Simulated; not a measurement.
# Bi2Te2Se (layers cut from the bulk crystal): converging the G0W0 gap

How do accuracy and time trade against each other in G0W0 on Bi2Te2Se (layers cut from the bulk crystal)?

Main program and level: unnamed code; G0W0 on PBE, plane waves, PAW; PAW set soft_1.

### Step 1. The starting structure

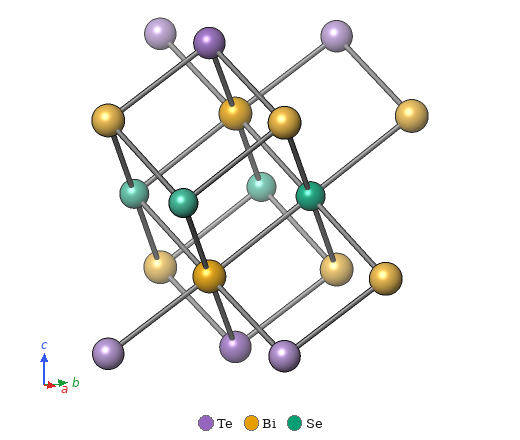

Start, viewed from the side, with the c axis up; tellurium purple, bismuth orange, selenium teal. Some periodic images of atoms are drawn too.

The cell holds 5 atoms: 2 Te, 2 Bi and 1 Se. Cell: a = 4.271 Å, b = 4.271 Å, c = 37.700 Å, α = 90.0°, β = 90.0°, γ = 120.0°. It derives from Bi2Te2Se. Vacuum lies along c.

The structure was relaxed with PBE-D3(BJ). The runs that relaxed it are not among those shown. Spin-orbit coupling is left out unless a step names it. The Coulomb interaction is cut off across the vacuum.

### Step 2. 116 empty bands, screening to 19.5 eV

Now the one-shot GW correction: screening in the RPA, then the self-energy of the levels asked for. This step takes PAW set soft_1 files.

The input, input.yaml:

```yaml
crystal:
  lattice:
    - [4.2708681807, 0.0, 0.0]
    - [-2.1354340904, 3.6986803407, 0.0]
    - [0.0, 0.0, 37.7]
  atoms:
    - { symbol: Te, position: [0.2195947973, 0.4391895927, 0.4036221036] }
    - { symbol: Bi, position: [0.5529281307, 0.1058562593, 0.4509186081] }
    - { symbol: Se, position: [0.886261464, 0.772522926, 0.5] }
    - { symbol: Bi, position: [0.2195947973, 0.4391895927, 0.5490813919] }
    - { symbol: Te, position: [0.5529281307, 0.1058562593, 0.5963778964] }
  periodic: [true, true, false]
kpoints:
  mp_grid: { grid: [6, 6, 1] }
hamiltonian:
  xc: pbe
  pseudopotentials: { kind: paw, paw: { folder: soft_1 } }
scf:
  occupations: { method: fixed }
gw:
  n_empty_bands: 116
  ecut_chi: 19.5
  qp_bands: [v2, c2]
  qp_kpoints: band_edges
  screening: { model: contour_deformation }
```

Command:

```
$ dft run input.yaml --threads 4 --pin off --max-ram 17510MiB --backend cpu --events-out ev --progress --plain --runs-dir out
```

Numbers of over 12 decimals in the logs are rounded to 6 here.

The program printed:

```text
Engine: dft, x86_64-unknown-linux-gnu
Pseudopotentials: kind: paw
Pseudopotential: Te, paw, valence charge 16, recommended cutoff 420 eV (normal), soft_1/Te.paw
Pseudopotential: Bi, paw, valence charge 15, recommended cutoff 420 eV (normal), soft_1/Bi.paw
Pseudopotential: Se, paw, valence charge 16, recommended cutoff 420 eV (normal), soft_1/Se.paw
Functional definition: PBE
  parameter kappa = 0.804
  parameter beta = 0.066725
  exchange = pbe_x(kappa = kappa, mu = beta*pi^2/3)
  correlation = pbe_c(beta = beta)
Crystal: 5 atoms, lattice volume = 595.531 Å³
Basis set: ecut = 420 eV, 11639 PW (Γ)
Bands: 47, of which v1, the nominal top of the filled ones, is band 39 counted from 1 (38 counted from 0)
Symmetry: 12 space group operations
Space group: P-3m1 (ITA 164), of the structure as read, at distance tolerance 8.4e-5 Å
k-points: 7 of 36
Non-local potential: Te, projectors of the file, l = 0: 2, l = 1: 2, l = 2: 2, l = 3: 1
Non-local potential: Bi, projectors of the file, l = 0: 2, l = 1: 2, l = 2: 2, l = 3: 1
Non-local potential: Se, projectors of the file, l = 0: 2, l = 1: 2, l = 2: 3, l = 3: 1
PAW form: soft (Blöchl's): semilocal exchange-correlation on the pseudo side does not see the compensation charge
PAW one-centre angular grid: Te, 590 points (default); XC on 64 Gauss nodes
PAW one-centre angular grid: Bi, 590 points (default); XC on 64 Gauss nodes
PAW one-centre angular grid: Se, 590 points (default); XC on 64 Gauss nodes
Initial density: superposition of atomic densities (neutral atoms: chi_scale 0, normalization atom)
Initial wavefunctions: pseudopotential atomic-orbital guess
Functional: x = pbe(κ = 0.804, μ = 0.219515), c = pbe(β = 0.066725)
iter 1 solved again at ethr=2.56e-3 eV; its pass at ethr=3.10e-3 eV (dr2=2.00e0 eV) is discarded
SCF iter   1: F=—  HF=-44229.613828 eV  |F-HF|=—  |Δ(HF+E_count)|=         —  Δρ=1.22e-2  dr2=2.00e0  ethr=2.56e-3  ⟨swp⟩=1.7  Hψ=1660  notcnv=0  defer=33
preconditioner: auto → Resta (q_TF=auto, 1.944 Å⁻¹)  ε∞=1.8  [insulator: Δε(μ)=1.370 eV  Ē_g=9.004 eV  n_scr=88 (ndim 8)  ℏωp=8.1 eV  f_vac=0.704  ε∞_Penn≈1.8  vacuum switching on, ρ_ref=5.9e-3 e/Å³]
SCF iter   2: F=—  HF=-44229.209620 eV  |F-HF|=—  |Δ(HF+E_count)|=   4.04e-1  Δρ=4.94e-3  dr2=6.98e-1  ethr=2.56e-3  ⟨swp⟩=4.0  Hψ=521  notcnv=0  defer=37
SCF iter   3: F=—  HF=-44229.226529 eV  |F-HF|=—  |Δ(HF+E_count)|=   1.69e-2  Δρ=4.57e-3  dr2=9.10e-1  ethr=8.95e-4  ⟨swp⟩=4.1  Hψ=573  notcnv=0  defer=40
SCF iter   4: F=—  HF=-44229.137081 eV  |F-HF|=—  |Δ(HF+E_count)|=   8.94e-2  Δρ=2.10e-3  dr2=2.13e-2  ethr=8.95e-4  ⟨swp⟩=3.0  Hψ=403  notcnv=0  defer=40
SCF iter   5: F=—  HF=-44229.138583 eV  |F-HF|=—  |Δ(HF+E_count)|=   1.50e-3  Δρ=5.03e-4  dr2=1.15e-3  ethr=2.74e-5  ⟨swp⟩=4.0  Hψ=623  notcnv=0  defer=40
SCF iter   6: F=—  HF=-44229.139076 eV  |F-HF|=—  |Δ(HF+E_count)|=   4.93e-4  Δρ=1.40e-4  dr2=6.99e-5  ethr=1.47e-6  ⟨swp⟩=2.9  Hψ=623  notcnv=0  defer=40
SCF iter   7: F=—  HF=-44229.139114 eV  |F-HF|=—  |Δ(HF+E_count)|=   3.82e-5  Δρ=3.01e-5  dr2=5.96e-6  ethr=8.96e-8  ⟨swp⟩=2.6  Hψ=616  notcnv=0  defer=40
SCF iter   8: F=—  HF=-44229.139118 eV  |F-HF|=—  |Δ(HF+E_count)|=   4.08e-6  Δρ=7.18e-6  dr2=3.50e-7  ethr=7.64e-9  ⟨swp⟩=3.7  Hψ=680  notcnv=0  defer=40
SCF iter   9: F=-44229.139119 eV  HF=-44229.139118 eV  |F-HF|=5.35e-8  |Δ(HF+E_count)|=   4.77e-7  Δρ=2.40e-6  dr2=3.29e-8  ethr=1.28e-10  ⟨swp⟩=25.0  Hψ=2023  notcnv=0
SCF 1 converged in 9 iterations: F = -44229.139119 eV  dr2 = 3.29e-8
  greatest PAW one-centre occupation: 1.000 electrons in one spin orbital (limit 2), on the Se atom at site 2 (counted from 0), in its partial waves of l = 2
NSCF: frozen V_eff on 7 k-points
G₀W₀ screening: q 1/7
[... further progress lines ...]
SCF converged after 9 iterations
Free energy (F): -44229.139119 eV
Harris-Foulkes:  -44229.139118 eV  (|F-HF|=5.35e-8)
Internal energy: -44229.139119 eV  (E = F + TS)
E sigma→0 (E₀):  -44229.139119 eV
Fermi energy:    -5.555209 eV
--- Per-component energies (eV) ---
  E_band       = -2199.141586
  E_kinetic    = 958.540481
  E_local      = -231076.785064  (includes V_loc(G=0)·N_el)
  E_nonlocal   = 594.694124
  E_hartree    = 114722.489347
  E_xc         = -634.123430
  E_vxc        = -556.934480  (∫ρ·V_xc dr)
  E_paw        = -32795.314009  (= ΣΔE_a)
  E_vpaw       = -1563.635332  (= ΣTr[D̂ρ^β])
  E_aug_tail   = 0.000234  (compensation charges beyond the density's cutoff)
  E_ewald      = 104001.359198
  E_smearing   = -0.000000  (= −TS)
  E_closure    = 0.000000  (closes the sum)
  Σ components = -44229.139119   (vs F -44229.139119, Δ=0.00e0)
--- Band table (eV; the first three rows and the last of 7) ---
  k-point 0: bands = [... 35 lower, -6.0002, -5.7777, -5.7055, -5.7055, -4.4444, -3.5959, -3.5959, -2.8685, ... 4 higher]
  k-point 1: bands = [... 35 lower, -6.3461, -5.7884, -5.7661, -5.5552, -3.8540, -3.2191, -3.0782, -2.5326, ... 4 higher]
  k-point 2: bands = [... 35 lower, -6.9197, -6.4444, -5.9502, -5.7795, -3.8013, -2.9134, -2.7309, -2.0770, ... 4 higher]
  k-point 6: bands = [... 35 lower, -7.6011, -6.6950, -5.8539, -5.8539, -3.5077, -2.4498, -2.4498, -1.6098, ... 4 higher]
--- G₀W₀: contour deformation, 6 samples at zero and on the imaginary axis and 2 off it, 36 q-points, 116 empty bands' worth ---
  eigenvalues of the whole cell's RPA ε∞ on this k-mesh (on a slab, of 1 + 4πα/V) = 1.2493, 7.0439, 7.0439; static W/v taken at q = 0 is 0.318362
  bands read: the sum over 155 bands ends inside a degenerate multiplet in 1 slot, whose members it reads at an even weight; the widest, k=0: bands 155 to 156 (counted from 1) at 1/2 each
  gw.qp_kpoints: band_edges: 7 of 7 stored k-points solved, in 1 pass; an edge of the gap read off the rows below is read off those points alone
    ik  band        ε_KS         Σx   Σc(E_QP)       V_xc       Z   E_QP_lin       E_QP  E_QP is
     0    38     -5.7055   -15.6799     1.8019   -14.1391  0.7239    -5.4465    -5.4444  root
     0    39     -5.7055   -15.6799     1.8019   -14.1391  0.7239    -5.4465    -5.4444  root
     0    40     -4.4444    -9.5207    -2.4201   -12.5942  0.7558    -3.7757    -3.7910  root
     0    41     -3.5959   -10.2208    -2.2937   -13.2671  0.7435    -2.8197    -2.8433  root
     1    38     -5.7661   -15.8656     1.9141   -14.2059  0.7224    -5.5138    -5.5117  root
     1    39     -5.5552   -15.5720     1.6321   -14.2501  0.7290    -5.2477    -5.2449  root
     1    40     -3.8540    -9.8134    -2.4056   -12.9212  0.7480    -3.1324    -3.1519  root
     1    41     -3.2191   -10.3989    -2.4136   -13.6101  0.7396    -2.3920    -2.4215  root
     2    38     -5.9502   -15.8929     2.0281   -14.0886  0.7189    -5.7282    -5.7265  root
     2    39     -5.7795   -14.9713     1.4791   -13.7625  0.7271    -5.5115    -5.5093  root
     2    40     -3.8013    -9.5595    -2.4187   -12.6406  0.7484    -3.1218    -3.1389  root
     2    41     -2.9134   -10.2747    -2.5565   -13.6389  0.7347    -2.0725    -2.1057  root
     3    38     -6.0810   -15.1348     1.7549   -13.5855  0.7198    -5.8768    -5.8754  root
     3    39     -6.0520   -15.8813     2.0747   -14.0134  0.7170    -5.8467    -5.8453  root
     3    40     -3.7144    -9.3136    -2.5230   -12.5009  0.7473    -3.0324    -3.0501  root
     3    41     -2.9738    -9.0220    -2.6562   -12.3547  0.7384    -2.2760    -2.2972  root
     4    38     -5.7163   -15.3009     1.5856   -14.0073  0.7267    -5.4269    -5.4243  root
     4    39     -5.6456   -15.6330     1.6687   -14.2608  0.7270    -5.3517    -5.3491  root
     4    40     -3.3246   -10.0413    -2.5203   -13.3437  0.7432    -2.5149    -2.5426  root
     4    41     -3.1856    -9.9717    -2.4968   -13.2061  0.7409    -2.4234    -2.4479  root
     5    38     -6.1282   -15.6159     2.0445   -13.7652  0.7154    -5.9357    -5.9344  root
     5    39     -5.6773   -15.5755     1.6717   -14.1989  0.7266    -5.3849    -5.3823  root
     5    40     -3.3432    -9.3866    -2.5470   -12.6305  0.7432    -2.6255    -2.6463  root
     5    41     -3.0143    -9.7430    -2.6648   -13.1623  0.7367    -2.2320    -2.2597  root
     6    38     -5.8539   -15.5758     1.8415   -13.9827  0.7221    -5.6075    -5.6055  root
     6    39     -5.8539   -15.5758     1.8415   -13.9827  0.7221    -5.6075    -5.6055  root
     6    40     -3.5077    -9.1974    -2.5488   -12.4044  0.7429    -2.8318    -2.8494  root
     6    41     -2.4498    -9.8229    -2.8582   -13.4941  0.7273    -1.5985    -1.6368  root
```

Elapsed: 42 s, on 4 threads of Intel Xeon 6975P-C (Granite Rapids), shared host; peak memory 1.5 GiB.

Reading the cycles: dr2 is the Hartree energy of the density residual (eV), the measure of convergence; HF is the Harris–Foulkes estimate of the energy, which meets the free energy F at convergence.

This step gave:

* bands summed: 155
* plane waves in the screening matrix: 129
* q-points in the mesh: 36
* G0W0 gap on the mesh: 1.454 eV
* k of the valence top: 0, 0.1667, 0
* k of the conduction bottom: 0, 0, 0
* starting gap on the mesh: 1.111 eV
* Z at the valence top: 0.7290
* Z at the conduction bottom: 0.7558
* least direct G0W0 gap on the computed points: 1.653 eV

The gap on the mesh goes from 1.11 eV to 1.45 eV, a correction of +0.34 eV. Between the two edge states, bare exchange in place of the xc potential would open the gap by 4.40 eV, and correlation takes back 4.05 eV.

### Step 3. 329 empty bands, screening to 39 eV

Bands and screening cutoff are moved together, since each hides the error of the other.

Changes to input.yaml since step 2:

```diff
@@ -20,4 +20,4 @@
 gw:
-  n_empty_bands: 116
-  ecut_chi: 19.5
+  n_empty_bands: 329
+  ecut_chi: 39.0
   qp_bands: [v2, c2]
```

The program printed:

```text
[...]
Crystal: 5 atoms, lattice volume = 595.531 Å³
Basis set: ecut = 420 eV, 11639 PW (Γ)
Bands: 47, of which v1, the nominal top of the filled ones, is band 39 counted from 1 (38 counted from 0)
Symmetry: 12 space group operations
[...]
k-points: 7 of 36
[...]
SCF iter   9: F=-44229.139119 eV  HF=-44229.139118 eV  |F-HF|=5.35e-8  |Δ(HF+E_count)|=   4.77e-7  Δρ=2.40e-6  dr2=3.29e-8  ethr=1.28e-10  ⟨swp⟩=25.0  Hψ=2023  notcnv=0
SCF 1 converged in 9 iterations: F = -44229.139119 eV  dr2 = 3.29e-8
[...]
NSCF: frozen V_eff on 7 k-points
G₀W₀ screening: q 1/7
[... further progress lines ...]
SCF converged after 9 iterations
Free energy (F): -44229.139119 eV
[...]
Internal energy: -44229.139119 eV  (E = F + TS)
E sigma→0 (E₀):  -44229.139119 eV
Fermi energy:    -5.555209 eV
[...]
--- Band table (eV; the first three rows and the last of 7) ---
  k-point 0: bands = [... 35 lower, -6.0002, -5.7777, -5.7055, -5.7055, -4.4444, -3.5959, -3.5959, -2.8685, ... 4 higher]
  k-point 1: bands = [... 35 lower, -6.3461, -5.7884, -5.7661, -5.5552, -3.8540, -3.2191, -3.0782, -2.5326, ... 4 higher]
  k-point 2: bands = [... 35 lower, -6.9197, -6.4444, -5.9502, -5.7795, -3.8013, -2.9134, -2.7309, -2.0770, ... 4 higher]
  k-point 6: bands = [... 35 lower, -7.6011, -6.6950, -5.8539, -5.8539, -3.5077, -2.4498, -2.4498, -1.6098, ... 4 higher]
[...]
0    38     -5.7055   -15.6799     1.5231   -14.1391  0.7155    -5.7232    -5.7232  root
     0    39     -5.7055   -15.6799     1.5231   -14.1391  0.7155    -5.7232    -5.7232  root
     0    40     -4.4444    -9.5207    -2.6661   -12.5942  0.7486    -4.0320    -4.0371  root
     0    41     -3.5959   -10.2208    -2.5751   -13.2671  0.7354    -3.1171    -3.1248  root
     1    38     -5.7661   -15.8656     1.6410   -14.2059  0.7140    -5.7848    -5.7848  root
     1    39     -5.5552   -15.5720     1.3500   -14.2501  0.7206    -5.5271    -5.5270  root
     1    40     -3.8540    -9.8134    -2.6674   -12.9212  0.7405    -3.4073    -3.4137  root
     1    41     -3.2191   -10.3989    -2.7009   -13.6101  0.7313    -2.6990    -2.7088  root
[...]
6    38     -5.8539   -15.5758     1.5764   -13.9827  0.7142    -5.8707    -5.8707  root
     6    39     -5.8539   -15.5758     1.5764   -13.9827  0.7142    -5.8707    -5.8707  root
     6    40     -3.5077    -9.1974    -2.7978   -12.4044  0.7359    -3.0926    -3.0985  root
     6    41     -2.4498    -9.8229    -3.1438   -13.4941  0.7193    -1.9092    -1.9224  root
```

Run time: 93 s. Hardware: 4 threads; peak memory 3.2 GiB; 5.9 min of CPU time.

This step gave:

```
bands summed                                 : 368
plane waves in the screening matrix          : 327
q-points in the mesh                         : 36
G0W0 gap on the mesh                         : 1.490 eV
k of the valence top                         : 0, 0.1667, 0
k of the conduction bottom                   : 0, 0, 0
starting gap on the mesh                     : 1.111 eV
Z at the valence top                         : 0.7206
Z at the conduction bottom                   : 0.7486
least direct G0W0 gap on the computed points : 1.686 eV
```

Against the run with 6×6×1 mesh, 116 empty bands, screening to 19.5 eV, PAW set soft_1 files, the gap moves by +0.04 eV.

### Step 4. 708 empty bands, screening to 65 eV

Changes to input.yaml since step 3:

```diff
@@ -19,5 +19,6 @@
   occupations: { method: fixed }
+  convergence: { dr2_threshold: 1.0e-10 }
 gw:
-  n_empty_bands: 329
-  ecut_chi: 39.0
+  n_empty_bands: 708
+  ecut_chi: 65.0
   qp_bands: [v2, c2]
```

The program printed:

```text
[...]
Crystal: 5 atoms, lattice volume = 595.531 Å³
Basis set: ecut = 420 eV, 11639 PW (Γ)
Bands: 47, of which v1, the nominal top of the filled ones, is band 39 counted from 1 (38 counted from 0)
Symmetry: 12 space group operations
[...]
k-points: 7 of 36
[...]
1    41     -3.2190   -10.3989    -2.9327   -13.6101  0.7276    -2.9380    -2.9406  root
[...]
6    38     -5.8539   -15.5758     1.3379   -13.9827  0.7101    -6.1114    -6.1090  root
     6    39     -5.8539   -15.5758     1.3379   -13.9827  0.7101    -6.1114    -6.1090  root
     6    40     -3.5076    -9.1974    -2.9800   -12.4044  0.7332    -3.2789    -3.2806  root
     6    41     -2.4497    -9.8229    -3.3678   -13.4941  0.7154    -2.1426    -2.1463  root
[key lines of the parts left out:]
SCF converged after 11 iterations
Free energy (F): -44229.139119 eV
Fermi energy:    -5.555144 eV
```

It took 5.5 min on 4 threads; peak memory 6.8 GiB.

Numbers from this step:

| Quantity | Value |
| --- | --- |
| bands summed | 747 |
| plane waves in the screening matrix | 703 |
| G0W0 gap on the mesh | 1.562 eV |
| k of the valence top | 0, 0.1667, 0 |
| k of the conduction bottom | 0, 0, 0 |
| starting gap on the mesh | 1.111 eV |
| least direct G0W0 gap on the computed points | 1.769 eV |

Against the run with 6×6×1 mesh, 329 empty bands, screening to 39 eV, PAW set soft_1 files, the gap moves by +0.07 eV.

### Step 5. 1301 empty bands, screening to 97.5 eV

Changes to input.yaml since step 4:

```diff
@@ -19,6 +19,5 @@
   occupations: { method: fixed }
-  convergence: { dr2_threshold: 1.0e-10 }
 gw:
-  n_empty_bands: 708
-  ecut_chi: 65.0
+  n_empty_bands: 1301
+  ecut_chi: 97.5
   qp_bands: [v2, c2]
```

The program printed:

```text
[...]
Crystal: 5 atoms, lattice volume = 595.531 Å³
Basis set: ecut = 420 eV, 11639 PW (Γ)
Bands: 47, of which v1, the nominal top of the filled ones, is band 39 counted from 1 (38 counted from 0)
Symmetry: 12 space group operations
[...]
k-points: 7 of 36
[...]
1    41     -3.2191   -10.3989    -3.0936   -13.6101  0.7264    -3.1012    -3.1015  root
[...]
6    38     -5.8539   -15.5758     1.1741   -13.9827  0.7084    -6.2798    -6.2729  root
     6    39     -5.8539   -15.5758     1.1741   -13.9827  0.7084    -6.2798    -6.2729  root
     6    40     -3.5077    -9.1974    -3.1176   -12.4044  0.7322    -3.4180    -3.4182  root
     6    41     -2.4498    -9.8229    -3.5281   -13.4941  0.7139    -2.3060    -2.3067  root
[key lines of the parts left out:]
SCF converged after 9 iterations
Free energy (F): -44229.139119 eV
Fermi energy:    -5.555209 eV
```

Wall time 22 min (4 threads); peak memory 12 GiB.

Numbers from this step:

* bands summed: 1340
* plane waves in the screening matrix: 1291
* G0W0 gap on the mesh: 1.594 eV
* k of the valence top: 0, 0.1667, 0
* k of the conduction bottom: 0, 0, 0
* starting gap on the mesh: 1.111 eV
* least direct G0W0 gap on the computed points: 1.796 eV

Against the run with 6×6×1 mesh, 708 empty bands, screening to 65 eV, PAW set soft_1 files, the gap moves by +0.03 eV.

[end of part 1 of 2]

[Paths, hosts, dates, memory and timing lines, banners, echoed tables and standing remarks are left out of the program output.]

[Logs are printed without paths, hosts, clocks, repeated set-up lines and the standing remarks that a program may print on its own settings, such as how far it seeks lower states.]

[Runs of the session that timed out or met a known fault of the program may be left out.]

[Cells called generated may have been cut or substituted from an entry of the Crystallography Open Database or the Materials Project.]

[Hosts, paths, dates, database ids (printed as entryN), source tags and the programs' standing remarks are cut or masked in the printed files.]
